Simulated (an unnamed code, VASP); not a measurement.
**CdCl2 in two plane-wave programs**

Aim: how closely do two programs agree when they are given the same cell, functional and k mesh? The cell comes out of the VASP series on this material, whose earlier steps may have relaxed, scaled or displaced it; both programs get it as it stands.

Calculated with the unnamed code; plane waves, with VASP 6.6.1 beside it; band structure at LDA, single point at LDA and band structure at LDA, spin-orbit coupling.

## (1) The starting structure

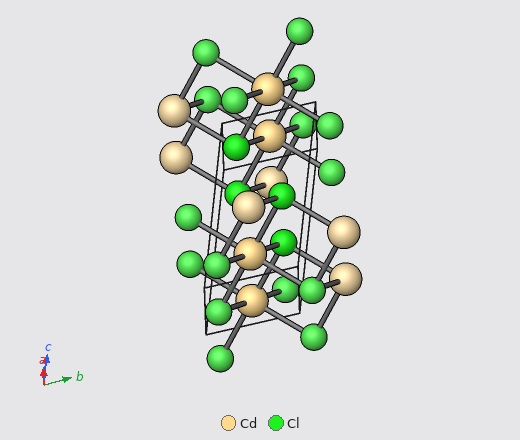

Start, viewed from a free direction; cadmium orange, chlorine green. 2×1×1 cells are drawn. Some periodic images of atoms are drawn too.

Structure file:

```cif
data_structure
_symmetry_space_group_name_H-M 'P-1'
_symmetry_Int_Tables_number 2
_cell_length_a 3.8576
_cell_length_b 3.8579
_cell_length_c 6.2169
_cell_angle_alpha 83.265
_cell_angle_beta 84.048
_cell_angle_gamma 60.219
_cell_volume 79.64
loop_
_atom_site_label
_atom_site_type_symbol
_atom_site_symmetry_multiplicity
_atom_site_Wyckoff_symbol
_atom_site_fract_x
_atom_site_fract_y
_atom_site_fract_z
_atom_site_occupancy
Cd1 Cd 1 e 0.50000 0.50000 0.00000 1
Cl1 Cl 2 i 0.81198 0.80195 0.22412 1
```

## (2) VASP: band structure, LDA

The same path points are solved in both programs, so levels can be compared one by one.

Lines of VASP's logs that name or quote its potential files are left out.

INCAR

```
SYSTEM = CdCl2
PREC = Accurate
ENCUT = 400
EDIFF = 1E-06
NELM = 100
ISMEAR = 0
SIGMA = 0.02
LREAL = .FALSE.
ALGO = Normal
GGA = CA
NBANDS = 26
LORBIT = 11
LWAVE = .FALSE.
LCHARG = .FALSE.
KPAR = 4
ISIF = 2
```

POSCAR

```
CdCl2
1.0
    3.8576180000      0.0000000000      0.0000000000
    1.9161800000      3.3483750000      0.0000000000
    0.6446740000      0.4710960000      6.1654530000
Cd Cl
1 2
Direct
    0.5000000000      0.5000000000      0.0000000000
    0.8119801272      0.8019492621      0.2241240807
    0.1880198728      0.1980507379      0.7758759193
```

KPOINTS

```
Automatic mesh
0
Gamma
12 12 6
0 0 0
```

KPOINTS_OPT

```
Line mode
24
Line-mode
Reciprocal
  0.00000000   0.00000000   0.50000000 X
  0.00000000   0.00000000   0.00000000 GAMMA

  0.00000000   0.00000000   0.00000000 GAMMA
  0.50000000   0.00000000   0.00000000 Y

  0.50000000   0.00000000   0.50000000 L
  0.00000000   0.00000000   0.00000000 GAMMA

  0.00000000   0.00000000   0.00000000 GAMMA
  0.00000000   0.50000000   0.00000000 Z

  0.00000000   0.50000000   0.50000000 N
  0.00000000   0.00000000   0.00000000 GAMMA

  0.00000000   0.00000000   0.00000000 GAMMA
  0.50000000   0.50000000   0.00000000 M

  0.50000000   0.50000000   0.50000000 R
  0.00000000   0.00000000   0.00000000 GAMMA
```

The projector-augmented-wave data sets are Cd and Cl (LDA family, release 64).

Started as:

```
> mpirun -np 4 vasp_std
```

Numbers of over 12 decimals in the logs are rounded to 6 here.

What it wrote:

```text
[banner, memory and clock lines left out]
running    4 mpi-ranks, on    1 nodes
 distrk:  each k-point on    1 cores,    4 groups
 distr:  one band on    1 cores,    1 groups

 POSCAR found type information on POSCAR CdCl
 POSCAR found :  2 types and       3 ions
 LDA part: xc-table for (Slater(with rela. corr.)+CA(PZ))
 , standard interpolation
 POSCAR, INCAR and KPOINTS ok, starting setup
 FFT: planning ... GRIDC
 FFT: planning ... GRID_SOFT
 FFT: planning ... GRID
 WAVECAR not read
 entering main loop
       N       E                     dE             d eps       ncg     rms          rms(c)
DAV:   1     0.155471130204E+03    0.15547E+03   -0.10489E+04 22736   0.729E+02
DAV:   2    -0.815780024943E+00   -0.15629E+03   -0.14899E+03 27416   0.214E+02
DAV:   3    -0.971177965556E+01   -0.88960E+01   -0.88552E+01 27960   0.525E+01
DAV:   4    -0.978991475471E+01   -0.78135E-01   -0.78112E-01 28032   0.501E+00
DAV:   5    -0.979109365975E+01   -0.11789E-02   -0.11788E-02 28466   0.610E-01    0.861E+00
DAV:   6    -0.925353075613E+01    0.53756E+00   -0.64625E-01 26946   0.986E+00    0.697E+00
DAV:   7    -0.920084173823E+01    0.52689E-01   -0.21956E-01 27794   0.292E+00    0.308E+00
DAV:   8    -0.919435763753E+01    0.64841E-02   -0.49230E-02 27504   0.197E+00    0.525E-01
DAV:   9    -0.919378222096E+01    0.57542E-03   -0.44107E-03 28056   0.767E-01    0.215E-01
DAV:  10    -0.919373822026E+01    0.44001E-04   -0.37064E-04 27292   0.128E-01    0.424E-02
DAV:  11    -0.919373403804E+01    0.41822E-05   -0.11175E-04 27776   0.987E-02    0.292E-02
DAV:  12    -0.919373438083E+01   -0.34279E-06   -0.13122E-05 26908   0.243E-02    0.798E-03
DAV:  13    -0.919373457845E+01   -0.19762E-06   -0.16806E-06 26020   0.119E-02
   1 F= -.91937346E+01 E0= -.91937346E+01  d E =-.218067E-32
 Start KPOINTS_OPT (optional k-point list driver)
k-point batch [1-168\168]
       N       E                     dE             ncg
DAV:   1     0.133111386197E+05   -0.54830E+05     8792
DAV:   2    -0.131130992188E+05   -0.26424E+05    10492
DAV:   3    -0.146341173150E+05   -0.15210E+04    10540
DAV:   4    -0.146477592370E+05   -0.13642E+02    10844
DAV:   5    -0.146479636935E+05   -0.20446E+00    10794
DAV:   6    -0.146479678563E+05   -0.41627E-02    10794
DAV:   7    -0.146479679533E+05   -0.96998E-04    10726
DAV:   8    -0.146479679553E+05   -0.20400E-05     8208
DAV:   9    -0.146479679556E+05   -0.31486E-06     6874
```

Parts of OUTCAR (step 2):

```text
ion  position               nearest neighbor table
   1  0.500  0.500  0.000-   2 2.62   3 2.62   3 2.62   2 2.62   2 2.62   3 2.62
   2  0.812  0.802  0.224-   1 2.62   1 2.62   1 2.62
   3  0.188  0.198  0.776-   1 2.62   1 2.62   1 2.62

  LATTYP: Found a triclinic cell.
 ALAT       =     3.8578959205
 B/A-ratio  =     2.4168050956
 C/A-ratio  =     4.4220188651
 COS(alpha) =     0.0009748485
 COS(beta)  =     0.6500702046
 COS(gamma) =     0.7493429965

 Subroutine GETGRP returns: Found  2 space group operations
 (whereof  2 operations were pure point group operations)

The static configuration has the point symmetry S_2 .

 Found    436 irreducible k-points:

   k-points           NKPTS =    436   k-points in BZ     NKDIM =    436   number of bands    NBANDS=     26

   dimension x,y,z NGX =    28 NGY =   28 NGZ =   42
   dimension x,y,z NGXF=    56 NGYF=   56 NGZF=   84

   ENCUT  =  400.0 eV  29.40 Ry    5.42 a.u.   6.29  6.29 10.14*2*pi/ulx,y,z

   NELECT =      26.0000    total number of electrons

 k-points in reciprocal lattice and weights: Automatic mesh
   0.00000000  0.00000000  0.00000000       0.001
   0.08333333  0.00000000 -0.00000000       0.002
   0.16666667  0.00000000 -0.00000000       0.002
   0.25000000 -0.00000000 -0.00000000       0.002
   0.33333333  0.00000000 -0.00000000       0.002
   0.41666667 -0.00000000 -0.00000000       0.002
   0.50000000 -0.00000000 -0.00000000       0.001
   0.00000000  0.08333333  0.00000000       0.002
   0.08333333  0.08333333 -0.00000000       0.002
[...]
0.41666667  0.50000000  0.50000000       0.002
   0.50000000  0.50000000  0.50000000       0.001

 average (electrostatic) potential at core
       1 -41.0166       2 -98.4858       3 -98.4858

 E-fermi :  -0.8490

 k-point     1 :       0.0000    0.0000    0.0000
  band No.  band energies     occupation
    ...
      9      -1.7172      2.00000
     10      -1.6746      2.00000
     11      -1.2704      2.00000
     12      -1.1450      2.00000
     13      -1.0785      2.00000
     14       2.3892      0.00000
     15       4.9351      0.00000
     16       7.9030      0.00000
     17       7.9984      0.00000
     18       8.8266      0.00000
    ...

 k-point     2 :       0.0833    0.0000   -0.0000
  band No.  band energies     occupation
    ...
      9      -1.9168      2.00000
     10      -1.7686      2.00000
     11      -1.3178      2.00000
     12      -1.2195      2.00000
     13      -1.0914      2.00000
     14       2.6445      0.00000
     15       5.1872      0.00000
     16       7.4424      0.00000
     17       8.0854      0.00000
     18       9.1133      0.00000
    ...

 k-point     3 :       0.1667    0.0000   -0.0000
  band No.  band energies     occupation
    ...
      9      -2.3958      2.00000
     10      -1.9475      2.00000
     11      -1.6716      2.00000
     12      -1.2278      2.00000
     13      -1.0897      2.00000
     14       3.2286      0.00000
     15       5.7566      0.00000
     16       6.8382      0.00000
     17       8.3732      0.00000
     18       9.2417      0.00000
    ...

  Total       -1.0935312     -1.1278649     -0.5418551      0.0257521     -0.0007616      0.0005123
  in kB      -22.0000399    -22.6907774    -10.9012280      0.5180902     -0.0153213      0.0103064
  external PRESSURE =     -18.5306818 kB  Pullay stress =       0.0000000 kB

  energy-cutoff  :      400.00
  volume of cell :       79.64
      direct lattice vectors                 reciprocal lattice vectors
     3.857618000  0.000000000  0.000000000     0.259227326 -0.148348443 -0.015770254
     1.916180000  3.348375000  0.000000000     0.000000000  0.298652331 -0.022819721
     0.644674000  0.471096000  6.165453000     0.000000000  0.000000000  0.162194084

 POSITION                                       TOTAL-FORCE (eV/Angst)
 -----------------------------------------------------------------------------------
      2.88690      1.67419      0.00000        -0.000000     -0.000000      0.000000
      4.81348      2.79081      1.38183        -0.002151      0.002321     -0.001742
      1.60500      1.02866      4.78363         0.002151     -0.002321      0.001742
 -----------------------------------------------------------------------------------
    total drift:                                0.000000      0.000000      0.000000

  FREE ENERGIE OF THE ION-ELECTRON SYSTEM (eV)
  ---------------------------------------------------
  free  energy   TOTEN  =        -9.1937345785 eV

  energy  without entropy=       -9.1937345785  energy(sigma->0) =       -9.19373458

 total charge
# of ion       s       p       d       tot
------------------------------------------
    1        0.349   0.258   9.606  10.213
    2        1.599   3.477   0.000   5.077
    3        1.599   3.477   0.000   5.077
--------------------------------------------------
tot          3.548   7.213   9.606  20.367

[... 3 further parts left out ...]
```

The run ends at a pressure of -1.85 GPa, with forces up to 0.0036 eV/Å.

## (3) the unnamed code: band structure, LDA

The unnamed code runs on its default PAW (the set named soft_2) files.

The same cell, functional (in two slightly different forms), mesh and smearing now go to the unnamed code, which takes its cutoff from its data sets.

input.yaml

```yaml
crystal:
  lattice:
    - [3.857618, 0.0, 0.0]
    - [1.91618, 3.348375, 0.0]
    - [0.644674, 0.471096, 6.165453]
  atoms:
    - { symbol: Cd, position: [0.5, 0.5, 0.0] }
    - { symbol: Cl, position: [0.8119801272, 0.8019492621, 0.2241240807] }
    - { symbol: Cl, position: [0.1880198728, 0.1980507379, 0.7758759193] }
hamiltonian:
  xc: lda
  pseudopotentials: { kind: paw }
kpoints:
  mp_grid: { grid: [12, 12, 6] }
  band_path:
    path:
      - [0.0, 0.0, 0.5]
      - [0.0, 0.0, 0.3913]
      - [0.0, 0.0, 0.26087]
      - [0.0, 0.0, 0.13043]
      - [0.0, 0.0, 0.0]
      - [0.08696, 0.0, 0.0]
      - [0.21739, 0.0, 0.0]
      - [0.34783, 0.0, 0.0]
      - [0.47826, 0.0, 0.0]
      - [0.43478, 0.0, 0.43478]
      - [0.30435, 0.0, 0.30435]
      - [0.17391, 0.0, 0.17391]
      - [0.04348, 0.0, 0.04348]
      - [0.0, 0.04348, 0.0]
      - [0.0, 0.17391, 0.0]
      - [0.0, 0.30435, 0.0]
      - [0.0, 0.43478, 0.0]
      - [0.0, 0.47826, 0.47826]
      - [0.0, 0.34783, 0.34783]
      - [0.0, 0.21739, 0.21739]
      - [0.0, 0.08696, 0.08696]
      - [0.0, 0.0, 0.0]
      - [0.13043, 0.13043, 0.0]
      - [0.26087, 0.26087, 0.0]
      - [0.3913, 0.3913, 0.0]
      - [0.5, 0.5, 0.0]
      - [0.3913, 0.3913, 0.3913]
      - [0.26087, 0.26087, 0.26087]
      - [0.13043, 0.13043, 0.13043]
      - [0.0, 0.0, 0.0]
    npoints: 1
scf:
  occupations: { method: gaussian, width: 0.02 }
  n_extra_bands: 7
output:
  forces: true
  stress: true
  eigenvalues: true
  write_density: true
  write_potential: true
  elf: true
  volumetric_format: npy
```

Started as:

```
> dft run input.yaml --threads 2 --pin off --max-ram 4608MiB --backend cpu --events-out ev --progress --plain --runs-dir out
```

What it wrote:

```text
scf.n_extra_bands = 7 over 17 filled bands (N_el = 34.0): the run solves 24 bands
Engine: dft, aarch64-unknown-linux-gnu
Pseudopotentials: kind: paw
Pseudopotential: Cd, paw, valence charge 20, recommended cutoff 420 eV (normal), Cd.paw
Pseudopotential: Cl, paw, valence charge 7, recommended cutoff 420 eV (normal), Cl.paw
Functional definition: SPW92
  exchange = slater_x
  correlation = pw_c
Crystal: 3 atoms, lattice volume = 79.638 Å³
Basis set: ecut = 420 eV, 1573 PW (Γ)
Bands: 24, of which v1, the nominal top of the filled ones, is band 17 counted from 1 (16 counted from 0)
Symmetry: 2 space group operations
Space group: P-1 (ITA 2), of the structure as read, at distance tolerance 4.3e-5 Å
k-points: 436 of 864
Non-local potential: Cd, projectors of the file, l = 0: 3, l = 1: 2, l = 2: 2, l = 3: 1
Non-local potential: Cl, projectors of the file, l = 0: 2, l = 1: 2, l = 2: 2
PAW form: soft (Blöchl's): semilocal exchange-correlation on the pseudo side does not see the compensation charge
PAW frozen core: Cd, regenerated for the run's functional, and the local potential with it (the file was generated under x = pbe(κ = 0.804, μ = 0.219515), c = pbe(β = 0.066725))
PAW frozen core: Cl, regenerated for the run's functional, and the local potential with it (the file was generated under x = pbe(κ = 0.804, μ = 0.219515), c = pbe(β = 0.066725))
PAW one-centre angular grid: Cd, 590 points (default); XC on 64 Gauss nodes
PAW one-centre angular grid: Cl, 110 points (default); XC on 64 Gauss nodes
Initial density: superposition of atomic densities (neutral atoms: chi_scale 0, normalization atom), corrected by the library's trained network
Initial wavefunctions: pseudopotential atomic-orbital guess
Functional: x = slater, c = lda
SCF iter   1: F=—  HF=-10209.167436 eV  |F-HF|=—  |Δ(HF+E_count)|=         —  Δρ=8.25e-3  dr2=4.89e-2  ethr=1.77e-3  ⟨swp⟩=6.2  Hψ=49313  notcnv=0  defer=6
preconditioner: auto → Resta (q_TF=auto, 2.367 Å⁻¹)  ε∞=3.4  [insulator: Δε(μ)=3.298 eV  Ē_g=13.747 eV  σ=0.020 eV  W_gap=1.00  n_scr=22 (ndim 8)  ℏωp=21.2 eV  f_vac=0.202  D(μ)=0.00/eV (n_scr^D=0)  ε∞_Penn≈3.4]
SCF iter   2: F=—  HF=-10209.153004 eV  |F-HF|=—  |Δ(HF+E_count)|=   1.44e-2  Δρ=3.46e-3  dr2=7.87e-3  ethr=1.44e-4  ⟨swp⟩=3.0  Hψ=21096  notcnv=0  defer=702
SCF iter   3: F=—  HF=-10209.150760 eV  |F-HF|=—  |Δ(HF+E_count)|=   2.24e-3  Δρ=9.09e-4  dr2=4.39e-4  ethr=2.31e-5  ⟨swp⟩=2.6  Hψ=15969  notcnv=0  defer=703
SCF iter   4: F=—  HF=-10209.150701 eV  |F-HF|=—  |Δ(HF+E_count)|=   5.96e-5  Δρ=2.23e-4  dr2=4.37e-5  ethr=1.29e-6  ⟨swp⟩=2.8  Hψ=16355  notcnv=0  defer=703
SCF iter   5: F=—  HF=-10209.150684 eV  |F-HF|=—  |Δ(HF+E_count)|=   1.60e-5  Δρ=6.14e-5  dr2=3.77e-6  ethr=1.29e-7  ⟨swp⟩=2.5  Hψ=16705  notcnv=0  defer=703
SCF iter   6: F=—  HF=-10209.150687 eV  |F-HF|=—  |Δ(HF+E_count)|=   2.63e-6  Δρ=9.56e-6  dr2=1.60e-7  ethr=1.11e-8  ⟨swp⟩=2.0  Hψ=12348  notcnv=0  defer=703
SCF iter   7: F=-10209.150687 eV  HF=-10209.150687 eV  |F-HF|=3.51e-10  |Δ(HF+E_count)|=   7.89e-8  Δρ=2.94e-6  dr2=8.72e-9  ethr=2.94e-10  ⟨swp⟩=12.9  Hψ=63847  notcnv=0
SCF 1 converged in 7 iterations: F = -10209.150687 eV  dr2 = 8.72e-9
  greatest PAW one-centre occupation: 1.000 electrons in one spin orbital (limit 2), on the Cd atom at site 0 (counted from 0), in its partial waves of l = 0
NSCF: frozen V_eff on 30 k-points
SCF converged after 7 iterations
Free energy (F): -10209.150687 eV
Harris-Foulkes:  -10209.150687 eV  (|F-HF|=3.51e-10)
Internal energy: -10209.150687 eV  (E = F + TS)
E sigma→0 (E₀):  -10209.150687 eV
Fermi energy:    4.551752 eV
--- Per-component energies (eV) ---
  E_band       = -600.259858
  E_kinetic    = 825.946137
  E_local      = -5412.048746  (includes V_loc(G=0)·N_el)
  E_nonlocal   = 103.242458
  E_hartree    = 2442.518369
  E_xc         = -385.719189
  E_vxc        = -462.159575  (∫ρ·V_xc dr)
  E_paw        = -5199.404156  (= ΣΔE_a)
  E_vpaw       = -540.276746  (= ΣTr[D̂ρ^β])
  E_aug_tail   = 0.000210  (compensation charges beyond the density's cutoff)
  E_ewald      = -2584.833323
  E_core_change = 1.147552  (= ΣΔE_core)
  E_smearing   = -0.000000  (= −TS)
  E_closure    = -0.000000  (closes the sum)
  Σ components = -10209.150687   (vs F -10209.150687, Δ=0.00e0)
--- Forces (eV/Å), atoms counted from 1 ---
  atom   1  Cd     0.00000000     0.00000000     0.00000000
  atom   2  Cl    -0.00243822     0.00201561    -0.05622348
  atom   3  Cl     0.00243822    -0.00201561     0.05622348
  max |Σ_I F_I| component: 0.00e0 eV/Å
--- Stress (GPa, compression-positive) ---
       -2.300840       0.051417      -0.001974
        0.051417      -2.368062      -0.003626
       -0.001974      -0.003626      -1.077914
  P = ⅓ Tr σ = -1.9156 GPa (-19.156 kbar)
--- Band table (eV; the first three rows and the last of 436) ---
  k-point 0: bands = [... 13 lower, 2.1866, 2.5913, 2.7272, 2.7936, 6.2436, 8.7862, 11.7055, 11.8005, ... 3 higher]
  k-point 1: bands = [... 13 lower, 2.1623, 2.3972, 2.7541, 2.7889, 6.4555, 8.7700, 11.7052, 11.7699, ... 3 higher]
  k-point 2: bands = [... 13 lower, 2.1189, 2.1620, 2.7786, 2.8019, 6.8836, 8.7067, 11.7066, 11.7256, ... 3 higher]
  k-point 435: bands = [... 13 lower, 1.2507, 1.7519, 2.4624, 2.6840, 7.5664, 9.8579, 11.7564, 12.5808, ... 3 higher]
```

Wall time 26 s (2 threads of Arm Neoverse V1, shared host); peak memory 0.78 GiB.

## (4) Differences

Known differences besides the PAW data sets themselves: the two LDA forms differ slightly; the data sets hold 34 valence electrons in the unnamed code (default PAW (the set named soft_2) files) and 26 in VASP; the cutoff is 420 eV in the unnamed code and 400 eV in VASP; the unnamed code makes its cores anew for this functional, VASP keeps those of its LDA data sets. Total energies have different zeros and are not compared.

Both answers:

```csv
quantity,unnamed code,VASP,difference
pressure (GPa),-1.92,-1.85,-0.06
gap over the path points (eV),3.409,3.428,-0.018
```

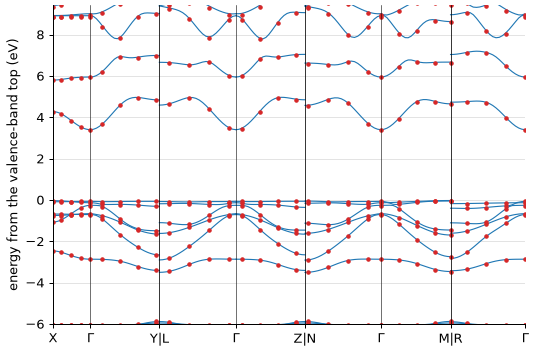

Bands from VASP (lines) and levels from the unnamed code (dots). Dots without a line are higher empty bands that the VASP plot leaves out.

Levels at points of the path, from each program's valence-band top (eV; 4 filled, then empty):

| k (reciprocal lattice) | unnamed code | VASP |
| --- | --- | --- |
| 0.000 0.000 0.500 | -0.73 -0.67 -0.06 -0.01 4.28 5.82 8.87 | -0.72 -0.66 -0.06 -0.01 4.30 5.83 8.94 |
| 0.000 0.000 0.391 | -0.73 -0.67 -0.06 -0.02 4.17 5.84 8.87 | -0.71 -0.66 -0.06 -0.02 4.19 5.86 8.94 |
| 0.000 0.000 0.261 | -0.68 -0.66 -0.05 -0.05 3.86 5.91 8.87 | -0.67 -0.65 -0.05 -0.05 3.88 5.92 8.94 |
| 0.000 0.000 0.130 | -0.66 -0.37 -0.09 -0.04 3.54 5.94 8.87 | -0.65 -0.36 -0.09 -0.04 3.56 5.96 8.94 |
| 0.000 0.000 0.000 | -0.65 -0.24 -0.11 -0.04 3.41 5.95 8.87 | -0.64 -0.23 -0.11 -0.04 3.43 5.97 8.94 |
| 0.087 0.000 0.000 | -0.75 -0.29 -0.19 -0.06 3.69 6.22 8.40 | -0.74 -0.29 -0.18 -0.05 3.70 6.25 8.45 |
| 0.217 0.000 0.000 | -1.06 -0.91 -0.19 -0.05 4.61 6.94 7.87 | -1.05 -0.90 -0.19 -0.05 4.63 6.96 7.90 |
| 0.348 0.000 0.000 | -1.44 -1.38 -0.23 -0.04 4.96 6.91 8.90 | -1.43 -1.37 -0.22 -0.04 4.99 6.94 8.94 |
| 0.478 0.000 0.000 | -1.62 -1.46 -0.28 -0.04 4.84 6.98 9.01 | -1.62 -1.46 -0.28 -0.04 4.87 7.02 9.05 |
| 0.435 0.000 0.435 | -1.56 -1.10 -0.15 -0.05 4.66 6.64 9.24 | -1.55 -1.10 -0.15 -0.05 4.68 6.67 9.32 |

At this near-relaxed geometry the largest component of a force difference is 54 meV/Å. Among the levels compared (up to four filled and three empty ones at each point), filled levels agree within 11 meV and empty ones within 71 meV.

## (5) Further runs

The difference is large enough to ask for its cause, so further runs change the set-up of one program at a time, as the table lists.

```csv
run,r.m.s. force difference (meV/Å)
as above,26
"cores kept as stored, as VASP does, whose cores stay as stored",24
The unnamed code's larger PAW set (cutoff 900 eV),25
```

Wall times of the further runs, in the table's order: the unnamed code 22 s and the unnamed code 89 s, on 2 threads of Arm Neoverse V1, shared host.

## (6) the unnamed code: single point, LDA

A single point gives forces, pressure and levels at one fixed geometry, so differences don't come from the geometry; what else differs is listed under the comparison.

The cell comes out of the VASP series on this material, whose earlier steps may have relaxed, scaled or displaced it; both programs get it as it stands.

input.yaml, the sections that differ from step 3:

```yaml
kpoints:
  mp_grid: { grid: [8, 8, 6] }
scf:
  occupations: { method: gaussian, width: 0.02 }
  n_extra_bands: 4
output:
  forces: true
  stress: true
  eigenvalues: true
# crystal, hamiltonian: as in step 3
```

What it wrote:

```text
[...]
Crystal: 3 atoms, lattice volume = 79.638 Å³
Basis set: ecut = 420 eV, 1573 PW (Γ)
Bands: 21, of which v1, the nominal top of the filled ones, is band 17 counted from 1 (16 counted from 0)
Symmetry: 2 space group operations
[...]
k-points: 196 of 384
[...]
--- Band table (eV; the first three rows and the last of 196) ---
  k-point 0: bands = [... 13 lower, 2.1866, 2.5913, 2.7272, 2.7936, 6.2436, 8.7862, 11.7056, 11.8005]
  k-point 1: bands = [... 13 lower, 2.1623, 2.3972, 2.7541, 2.7889, 6.4555, 8.7700, 11.7052, 11.7700]
  k-point 2: bands = [... 13 lower, 2.1189, 2.1621, 2.7786, 2.8019, 6.8837, 8.7067, 11.7066, 11.7257]
  k-point 195: bands = [... 13 lower, 1.2507, 1.7519, 2.4624, 2.6841, 7.5664, 9.8579, 11.7564, 12.5808]
[key lines of the parts left out:]
SCF converged after 7 iterations
Free energy (F): -10209.150683 eV
Fermi energy:    4.549250 eV
P = ⅓ Tr σ = -1.9156 GPa (-19.156 kbar)
```

Wall time 7.5 s (2 threads); peak memory 0.5 GiB.

The run ends at a pressure of -1.92 GPa, with forces up to 0.056 eV/Å.

(Part 1 of 2 ends here.)

[Lines on the potential files, build, host, timing and source positions are cut from VASP's logs without a mark.]

[Logs are printed without paths, hosts, clocks, repeated set-up lines and the standing remarks that a program may print on its own settings, such as how far it seeks lower states.]

[Hosts, paths, dates, database ids (printed as entryN), source tags and the programs' standing remarks are cut or masked in the printed files.]
